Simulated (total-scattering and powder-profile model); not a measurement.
# Thermal motion in the pair distribution function of GaCl₃

GaCl₃, triclinic, space group P1̄ (No. 2), with a = 6.916 Å, b = 6.985 Å, c = 7.052 Å, α = 61.4°, β = 60.7° and γ = 60.4° (computed by DFT). G(r) was computed for X-rays from the same positions with three strengths of thermal motion, and cut at Q = 27 Å⁻¹.

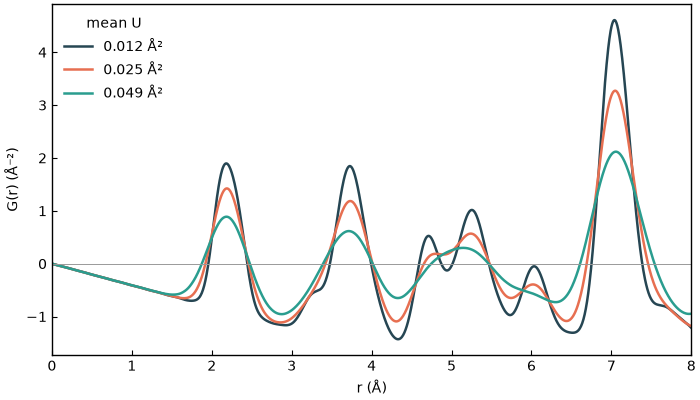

The highest peak shown, at 7.04 Å, sinks from 4.6 to 2.1 Å⁻² as the mean square displacement of the atoms (along one direction) goes from 0.012 to 0.049 Å². A pair's distance spreads by the displacements of both atoms, so its peak has the variance Uᵢ + Uⱼ; the number of pairs, and with it the area, stays. The model lets near neighbours move partly together, which keeps the first peaks sharper than the far ones. The run says nothing on whether this crystal structure is the stable one.
